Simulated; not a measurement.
**Run report: YbAl₁₇N₁₈ (charge −1), single-point calculation (part 1 of 2)**

YbAl₁₇N₁₈ (defect cell, 36 atoms in the cell, total charge −1), computed with DFT PBE+U, scalar-relativistic, plane waves, PAW, Ueff = 6 eV on Yb f, spin-polarised.

The structure derives from a Materials Project entry. It belongs to a series of runs on one base structure; here: search for the state of the open shells. Figures and captions count atoms from 1; the log counts them from 0 in places.

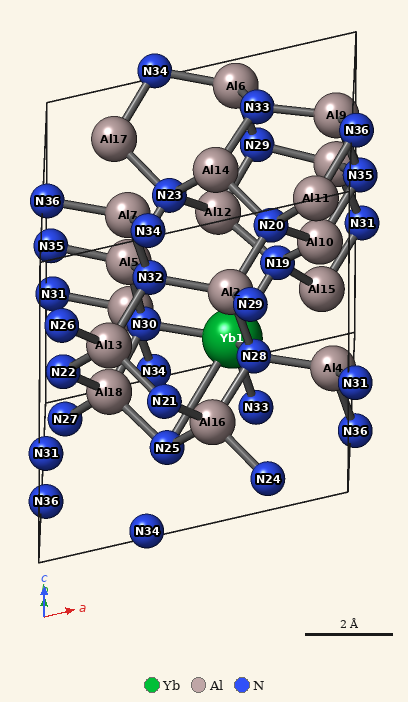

Figure 1. The input geometry (ball-and-stick view of the cell of the calculation, seen at an oblique angle; atoms are numbered from 1 in the order of the input). An atom can appear more than once, as a periodic image.

The input:
```yaml
crystal:
  lattice:
    - [-4.6953054928, -2.7108358902, 5.0180193525]
    - [4.6953054928, -2.7108358902, 5.0180193525]
    - [0.0, 5.4216717804, 5.0180193525]
  atoms:
    - { symbol: Yb, position: [0.61153452, 0.6115350228, 0.2782011867], spin: 1.0 }
    - { symbol: Al, position: [0.6120864127, 0.2746579961, 0.6115155677] }
    - { symbol: Al, position: [0.2746576823, 0.944849005, 0.2787531599] }
    - { symbol: Al, position: [0.944848901, 0.2746579961, 0.2787530794] }
    - { symbol: Al, position: [0.2746576576, 0.6120863038, 0.6115157188] }
    - { symbol: Al, position: [0.6120864932, 0.944849005, 0.941324349] }
    - { symbol: Al, position: [0.2777576708, 0.2777573299, 0.9444243375] }
    - { symbol: Al, position: [0.9394469743, 0.9394470214, 0.606113641] }
    - { symbol: Al, position: [0.9448490521, 0.6120863038, 0.9413243243] }
    - { symbol: Al, position: [0.8946497174, 0.5580111406, 0.5613163841] }
    - { symbol: Al, position: [0.8876964772, 0.2203286282, 0.8869956012] }
    - { symbol: Al, position: [0.5580112812, 0.8946496999, 0.5613164051] }
    - { symbol: Al, position: [0.2203289345, 0.2203286282, 0.5543631439] }
    - { symbol: Al, position: [0.5562809418, 0.5562810254, 0.8810583269] }
    - { symbol: Al, position: [0.8946497384, 0.8946496999, 0.2246779478] }
    - { symbol: Al, position: [0.5562810306, 0.2143917857, 0.2229476973] }
    - { symbol: Al, position: [0.2203289536, 0.8876964672, 0.8869956203] }
    - { symbol: Al, position: [0.2143916603, 0.5562810254, 0.2229476085] }
    - { symbol: "N", position: [0.7537121365, 0.753712042, 0.4203788031] }
    - { symbol: "N", position: [0.7391276227, 0.4030894804, 0.7349737088] }
    - { symbol: "N", position: [0.403089677, 0.0683067093, 0.4057941721] }
    - { symbol: "N", position: [0.0683070421, 0.4030894804, 0.4057942894] }
    - { symbol: "N", position: [0.4030894493, 0.7391276947, 0.7349735041] }
    - { symbol: "N", position: [0.7391275054, 0.0683067093, 0.0697563436] }
    - { symbol: "N", position: [0.4058036738, 0.4058036635, 0.0724703405] }
    - { symbol: "N", position: [0.0698500977, 0.0698499273, 0.7365167644] }
    - { symbol: "N", position: [0.0683068375, 0.7391276947, 0.069756116] }
    - { symbol: "N", position: [0.6872996713, 0.323581504, 0.353966338] }
    - { symbol: "N", position: [0.6809228578, 0.0214182237, 0.6880845123] }
    - { symbol: "N", position: [0.3235808137, 0.6872998522, 0.3539665243] }
    - { symbol: "N", position: [0.0214178456, 0.0214182237, 0.3475895245] }
    - { symbol: "N", position: [0.34864271, 0.3486425256, 0.6823767342] }
    - { symbol: "N", position: [0.6872998576, 0.6872998522, -0.0097525196] }
    - { symbol: "N", position: [0.3486429061, 0.0157097002, 0.0153095728] }
    - { symbol: "N", position: [0.0214179125, 0.6809229581, 0.6880845792] }
    - { symbol: "N", position: [0.0157100675, 0.3486425256, 0.0153093767] }
  host:
    lattice:
      - [3.1302036619, 0.0, 0.0]
      - [-1.5651018309, 2.7108358902, 0.0]
      - [0.0, 0.0, 5.0180193525]
    atoms:
      - { symbol: Al, position: [0.6666666667, 0.3333333333, 0.4992349453] }
      - { symbol: Al, position: [0.3333333333, 0.6666666667, 0.9992349453] }
      - { symbol: "N", position: [0.6666666667, 0.3333333333, 0.8807650547] }
      - { symbol: "N", position: [0.3333333333, 0.6666666667, 0.3807650547] }
total_charge: -1
basis:
  ecutwfc: 420
  xc_grid: 2
kpoints:
  mp_grid: { grid: [1, 1, 1], shift: [0.0, 0.0, 0.0] }
hamiltonian:
  xc: pbe
  hubbard: { sites: [{ species: Yb, l: f, u_eff: 6.0 }] }
scf:
  occupations: { method: gaussian, width: 0.02 }
output:
  forces: true
  stress: false
  eigenvalues: true
  populations: true
  hubbard: { sites: [{ species: Yb, l: f }] }
magnetization:
  spin_polarized: true
```

Machine: 8 threads of Arm Neoverse V2, 24 GiB of memory available, shared host.

Run as:
```bash
dft run input.yaml --threads 8 --pin off --max-ram 16384MiB --backend cpu --events-out ev --progress --plain --runs-dir out
```

What the program printed:
```
Warning: the atoms were moved onto the symmetric positions of the space group found under crystal.symmetry.tolerance 1.0e-5 (fractional; no operation is sought that the atoms, as they stand in a round, miss by more than twice it, and no atom is moved by as much as it), and the run uses the moved positions. Before a round's move an operation carried an atom to 4.99e-6 Å from where it should land, the largest such distance. Atom 27 (counting from 0) moved farthest, by 3.34e-6 Å; the longest move in fractions of the cell, of whichever atom, is 0.04 of the tolerance, in 1 round. To run the atoms as typed, lower crystal.symmetry.tolerance until the operations that they miss are no longer found, or set crystal.symmetry.detect: false (a key that needs symmetry detection or time reversal refuses this as the deck is read). The positions used, in the order of the run's atom list: position: [0.6115346876111111, 0.6115346876111111, 0.27820135427777776]; position: [0.6120864032444443, 0.27465777867777774, 0.6115156527111111]; position: [0.27465777867777774, 0.9448489860444444, 0.2787530699111111]; position: [0.9448489860444443, 0.27465777867777774, 0.2787530699111111]; position: [0.27465777867777774, 0.6120864032444444, 0.6115156527111111]; position: [0.6120864032444443, 0.9448489860444444, 0.9413244453444444]; position: [0.2777575571777777, 0.2777575571777778, 0.9444242238444444]; position: [0.9394469900111111, 0.9394469900111111, 0.6061136566777777]; position: [0.9448489860444443, 0.6120864032444444, 0.9413244453444444]; position: [0.8946497185777776, 0.5580112343111111, 0.5613163852444444]; position: [0.8876964738777777, 0.22032883877777779, 0.8869955054444444]; position: [0.5580112343111111, 0.8946497185777778, 0.5613163852444444]; position: [0.22032883877777773, 0.22032883877777779, 0.5543631405444444]; position: [0.5562809992777777, 0.5562809992777779, 0.8810583687444443]; position: [0.8946497185777776, 0.8946497185777778, 0.2246779009777777]; position: [0.5562809992777777, 0.2143917020777778, 0.22294766594444437]; position: [0.22032883877777773, 0.8876964738777777, 0.8869955054444444]; position: [0.21439170207777777, 0.5562809992777779, 0.22294766594444437]; position: [0.7537121049777777, 0.7537121049777777, 0.42037877164444437]; position: [0.7391276076111111, 0.4030895355611111, 0.7349735296277777]; position: [0.40308953556111105, 0.06830686296111113, 0.4057942742777777]; position: [0.06830686296111106, 0.4030895355611111, 0.4057942742777777]; position: [0.40308953556111105, 0.7391276076111112, 0.7349735296277777]; position: [0.7391276076111111, 0.06830686296111113, 0.06975620222777777]; position: [0.40580367037777776, 0.40580367037777776, 0.07247033704444439]; position: [0.06985004091111112, 0.06985004091111113, 0.7365167075777778]; position: [0.06830686296111106, 0.7391276076111112, 0.06975620222777777]; position: [0.687299793711111, 0.32358104381111114, 0.35396646037777774]; position: [0.6809228912444444, 0.021417993944444463, 0.6880846606111111]; position: [0.3235810438111111, 0.6872997937111112, 0.35396646037777774]; position: [0.021417993944444397, 0.021417993944444463, 0.3475895579111111]; position: [0.34864271391111107, 0.3486427139111111, 0.6823766117444444]; position: [0.687299793711111, 0.6872997937111112, -0.009752289522222202]; position: [0.34864271391111107, 0.015709945077777763, 0.015309380577777797]; position: [0.021417993944444397, 0.6809228912444445, 0.6880846606111111]; position: [0.015709945077777746, 0.3486427139111111, 0.015309380577777797]; The lattice was moved too: crystal.lattice keeps the space group found at crystal.symmetry.tolerance 1.0e-5 only nearly: the operation that it misses by the most changes a squared length by the fraction 2.81e-12. The run uses the lattice that is a stretch of the typed one, with no rotation, onto the one that keeps every operation to a double's rounding (on a very oblique basis the stretch itself rounds by more); the deck's lattice vector that moved farthest moved by 4.39e-12 Å. To run the lattice as typed, set crystal.symmetry.detect: false, as for the atoms. crystal.lattice made exact, in Å and degrees: [[-4.695305492803803, -2.7108358901978042, 5.0180193525], [4.695305492803803, -2.7108358901978042, 5.0180193525], [0.0, 5.4216717803956085, 5.0180193525]]. Pasted over the deck's crystal.lattice, beside positions in fractional coordinates, it runs the same cell (given as lengths and angles, that cell in the form's own orientation, a rigid turn of the misfit's size from the one run here, for which a checkpoint.post_process_only pass over this run's state can be refused: where this run relaxes nothing, give such a pass this deck's own crystal.lattice, as typed; behind a relaxation, as crystal.lattice, the state's own cell, identity.cell in its checkpoint.json), and a matrix so pasted ends this notice, except on a very skew basis of the lattice, where the rounding of the pasted numbers themselves can read as a misfit: the cell is then moved again, and that move is told again. The lattice as run is in this notice's lattice.as_run_ang field (Run.prep()["deck_notices"] in Python, the deck_notice line of an events file, deck_notices of dft run --dry-run=json, or deck_notices in record.json in the deck's checkpoint.write directory).
Yb: projections on atomic orbitals take those of the free atom [Kr 4d10] 4f14 5s2 5p6 5d0 6s2, of charge +0.00 (hamiltonian.pseudopotentials.projection_atoms); the dataset's partial waves leave at most 1.5e-4 of an orbital's norm unspanned inside its sphere
Al: projections on atomic orbitals take those of the free atom [Ne] 3s2 3p1, of charge +0.00 (hamiltonian.pseudopotentials.projection_atoms); the dataset's partial waves leave at most 3.3e-8 of an orbital's norm unspanned inside its sphere
N: projections on atomic orbitals take those of the free atom [He] 2s2 2p3, of charge +0.00 (hamiltonian.pseudopotentials.projection_atoms); the dataset's partial waves leave at most 9.3e-9 of an orbital's norm unspanned inside its sphere
Engine: dft, aarch64-unknown-linux-gnu
Pseudopotentials: kind: paw
Pseudopotential: Yb, paw, valence charge 24, recommended cutoff 420 eV (normal), Yb.paw
Pseudopotential: Al, paw, valence charge 3, recommended cutoff 420 eV (normal), Al.paw
Pseudopotential: N, paw, valence charge 5, recommended cutoff 420 eV (normal), N.paw
Functional definition: PBE
  parameter kappa = 0.804
  parameter beta = 0.06672455060314922
  exchange = pbe_x(kappa = kappa, mu = beta*pi^2/3)
  correlation = pbe_c(beta = beta)
Crystal: 36 atoms, lattice volume = 383.222 Å³
Basis set: ecut = 420 eV, 7511 PW (Γ), exchange–correlation on 100×100×100 points (8 copies of the dense FFT grid, shifted against one another)
Bands: 120, of which v1, the nominal top of the filled ones, is band 83 counted from 1 (82 counted from 0)
Symmetry: 6 space group operations
Space group: R3m (ITA 160), of the structure as read, at distance tolerance 7.3e-5 Å
Magnetic group: BNS 160.65 (UNI 1295), of the structure as read, at distance tolerance 7.3e-5 Å
k-points: 1
Non-local potential: Yb, projectors of the file, l = 0: 3, l = 1: 2, l = 2: 2, l = 3: 3
Non-local potential: Al, projectors of the file, l = 0: 2, l = 1: 2, l = 2: 1
Non-local potential: N, projectors of the file, l = 0: 2, l = 1: 2, l = 2: 1
PAW form: soft (Blöchl's): semilocal exchange-correlation on the pseudo side does not see the compensation charge
PAW one-centre angular grid: Yb, 590 points (default); XC on 64 Gauss nodes
PAW one-centre angular grid: Al, 110 points (default); XC on 64 Gauss nodes
PAW one-centre angular grid: N, 110 points (default); XC on 64 Gauss nodes
Initial density: superposition of atomic densities (chi_scale 0.1, normalization cell, long waves kept (reshape's long-wave potential 0.09 eV rms))
Starting moments: Σ|m| = 1 μB on 1 of 36 sites
Initial wavefunctions: pseudopotential atomic-orbital guess
Functional: x = pbe(κ = 0.804, μ = 0.2195149727645171), c = pbe(β = 0.06672455060314922)
SCF iter   1: F=—  HF=-29903.668583 eV  |F-HF|=—  |Δ(HF+E_count)|=         —  Δρ=7.07e-2 (↑6.68e-2 ↓7.07e-2)  dr2=8.50e1  dr2_m=1.00e0  M=0.000 μB ∫|m|=0.088 μB  β_m=0.30  ethr=3.10e-3  ⟨swp⟩=6.0  Hψ=1038  notcnv=0  defer=18
preconditioner: auto → Resta (q_TF=auto, 2.373 Å⁻¹)  ε∞=4.0  [insulator: Δε(μ)=3.018 eV  Ē_g=13.977 eV  σ=0.020 eV  W_gap=1.00  n_scr=92 (ndim 8)  ℏωp=24.3 eV  f_vac=0.000  D(μ)=0.00/eV (n_scr^D=0)  ε∞_Penn≈4.0]
spin=Collinear: Resta preconditioning applied to the charge; magnetization (m = ρ↑ − ρ↓) channel mixes plain (no charge-response kernel on spin).
SCF iter   2: F=—  HF=-29884.903262 eV  |F-HF|=—  |Δ(HF+E_count)|=    1.88e1  Δρ=3.48e-2 (↑3.47e-2 ↓3.48e-2)  dr2=2.13e1  dr2_m=4.42e-1  M=0.000 μB ∫|m|=0.129 μB  β_m=0.30  ethr=3.10e-3  ⟨swp⟩=2.0  Hψ=452  notcnv=0  defer=56
SCF iter   3: F=—  HF=-29879.539629 eV  |F-HF|=—  |Δ(HF+E_count)|=    5.36e0  Δρ=2.21e-2 (↑1.75e-2 ↓2.21e-2)  dr2=3.12e0  dr2_m=2.68e-1  M=0.000 μB ∫|m|=0.061 μB  β_m=0.30  ethr=3.10e-3  ⟨swp⟩=2.0  Hψ=450  notcnv=0  defer=56
SCF iter   4: F=—  HF=-29879.275726 eV  |F-HF|=—  |Δ(HF+E_count)|=   2.64e-1  Δρ=1.55e-2 (↑1.55e-2 ↓1.22e-2)  dr2=1.34e0  dr2_m=1.04e-1  M=0.000 μB ∫|m|=0.109 μB  β_m=0.30  ethr=1.88e-3  ⟨swp⟩=2.0  Hψ=306  notcnv=0  defer=56
SCF iter   5: F=—  HF=-29879.136453 eV  |F-HF|=—  |Δ(HF+E_count)|=   1.39e-1  Δρ=5.05e-3 (↑5.05e-3 ↓4.24e-3)  dr2=3.50e-2  dr2_m=6.59e-2  M=0.000 μB ∫|m|=0.068 μB  β_m=0.30  ethr=8.09e-4  ⟨swp⟩=2.0  Hψ=308  notcnv=0  defer=56
SCF iter   6: F=—  HF=-29879.164113 eV  |F-HF|=—  |Δ(HF+E_count)|=   2.77e-2  Δρ=4.70e-3 (↑4.70e-3 ↓2.12e-3)  dr2=4.33e-2  dr2_m=3.41e-2  M=0.000 μB ∫|m|=0.061 μB  β_m=0.30  ethr=2.11e-5  ⟨swp⟩=2.0  Hψ=368  notcnv=0  defer=56
Mixer restart at iter 6: flushing history
spin-set hold released at iteration 6 (site moments contracting): the magnetisation degrees of freedom join the quasi-Newton model from the next iteration; the mixer history was flushed
SCF iter   7: F=—  HF=-29879.171052 eV  |F-HF|=—  |Δ(HF+E_count)|=   6.94e-3  Δρ=2.98e-3 (↑2.21e-3 ↓2.98e-3)  dr2=9.00e-3  dr2_m=2.07e-2  M=0.000 μB ∫|m|=0.042 μB  β_m=0.46  ethr=2.11e-5  ⟨swp⟩=2.0  Hψ=413  notcnv=0  defer=56
SCF iter   8: F=—  HF=-29879.183637 eV  |F-HF|=—  |Δ(HF+E_count)|=   1.26e-2  Δρ=3.25e-3 (↑3.25e-3 ↓7.94e-4)  dr2=5.03e-2  dr2_m=6.69e-3  M=0.000 μB ∫|m|=0.036 μB  β_m=0.49  ethr=5.42e-6  ⟨swp⟩=2.5  Hψ=421  notcnv=0  defer=56
SCF iter   9: F=—  HF=-29879.180186 eV  |F-HF|=—  |Δ(HF+E_count)|=   3.45e-3  Δρ=3.33e-4 (↑2.59e-4 ↓3.33e-4)  dr2=1.46e-3  dr2_m=1.35e-5  M=0.000 μB ∫|m|=0.010 μB  β_m=0.67  ethr=5.42e-6  ⟨swp⟩=2.5  Hψ=415  notcnv=0  defer=56
SCF iter  10: F=—  HF=-29879.180385 eV  |F-HF|=—  |Δ(HF+E_count)|=   2.00e-4  Δρ=2.28e-4 (↑1.12e-4 ↓2.28e-4)  dr2=4.21e-4  dr2_m=1.61e-5  M=0.000 μB ∫|m|=0.006 μB  β_m=0.71  ethr=8.79e-7  ⟨swp⟩=1.5  Hψ=255  notcnv=0  defer=56
SCF iter  11: F=—  HF=-29879.180389 eV  |F-HF|=—  |Δ(HF+E_count)|=   3.67e-6  Δρ=4.55e-5 (↑4.55e-5 ↓2.09e-5)  dr2=9.12e-6  dr2_m=2.26e-6  M=0.000 μB ∫|m|=0.002 μB  β_m=0.68  ethr=2.54e-7  ⟨swp⟩=2.0  Hψ=348  notcnv=0  defer=56
SCF iter  12: F=—  HF=-29879.180409 eV  |F-HF|=—  |Δ(HF+E_count)|=   1.99e-5  Δρ=2.39e-5 (↑2.39e-5 ↓1.36e-5)  dr2=4.25e-6  dr2_m=1.63e-7  M=0.000 μB ∫|m|=0.001 μB  β_m=0.84  ethr=5.49e-9  ⟨swp⟩=2.0  Hψ=350  notcnv=0  defer=56
SCF iter  13: F=—  HF=-29879.180410 eV  |F-HF|=—  |Δ(HF+E_count)|=   1.33e-6  Δρ=6.67e-6 (↑6.67e-6 ↓5.80e-6)  dr2=4.96e-7  dr2_m=8.87e-9  M=0.000 μB ∫|m|=0.000 μB  β_m=0.71  ethr=2.56e-9  ⟨swp⟩=2.0  Hψ=350  notcnv=0  defer=56
iter 14 did not close the SCF: its close was put off for a magnetic moment that had not settled (scf_convergence_deferred on its scf_iter line)
SCF iter  14: F=-29879.180410 eV  HF=-29879.180410 eV  |F-HF|=8.64e-9  |Δ(HF+E_count)|=   1.04e-7  Δρ=1.42e-6 (↑1.15e-6 ↓1.42e-6)  dr2=1.75e-8  dr2_m=1.25e-9  M=0.000 μB ∫|m|=0.000 μB  β_m=0.77  ethr=6.02e-11  ⟨swp⟩=13.0  Hψ=1585  notcnv=0
iter 15 did not close the SCF: its close was put off for a magnetic moment that had not settled (scf_convergence_deferred on its scf_iter line)
SCF iter  15: F=-29879.180410 eV  HF=-29879.180410 eV  |F-HF|=3.25e-9  |Δ(HF+E_count)|=   1.77e-8  Δρ=7.18e-7 (↑7.18e-7 ↓6.62e-7)  dr2=3.87e-9  dr2_m=7.16e-10  M=0.000 μB ∫|m|=0.000 μB  β_m=0.88  ethr=1.06e-11  ⟨swp⟩=1.0  Hψ=598  notcnv=0
SCF iter  16: F=-29879.180410 eV  HF=-29879.180410 eV  |F-HF|=1.40e-9  |Δ(HF+E_count)|=   5.54e-9  Δρ=4.00e-7 (↑4.00e-7 ↓3.80e-7)  dr2=2.04e-9  dr2_m=5.14e-11  M=0.000 μB ∫|m|=0.000 μB  ethr=2.33e-12  ⟨swp⟩=1.0  Hψ=597  notcnv=0
SCF 1 converged in 16 iterations: F = -29879.180410 eV  dr2 = 2.04e-9
  greatest PAW one-centre occupation: 0.997 electrons in one spin orbital (limit 2), on the Yb atom at site 0 (counted from 0), in its partial waves of l = 0
```

The PBE+U single point behind this (36 atoms in its input) took 3.8 s (wall time) on 8 threads of Arm Neoverse V2. The machine was shared with other jobs. The program was a development build.
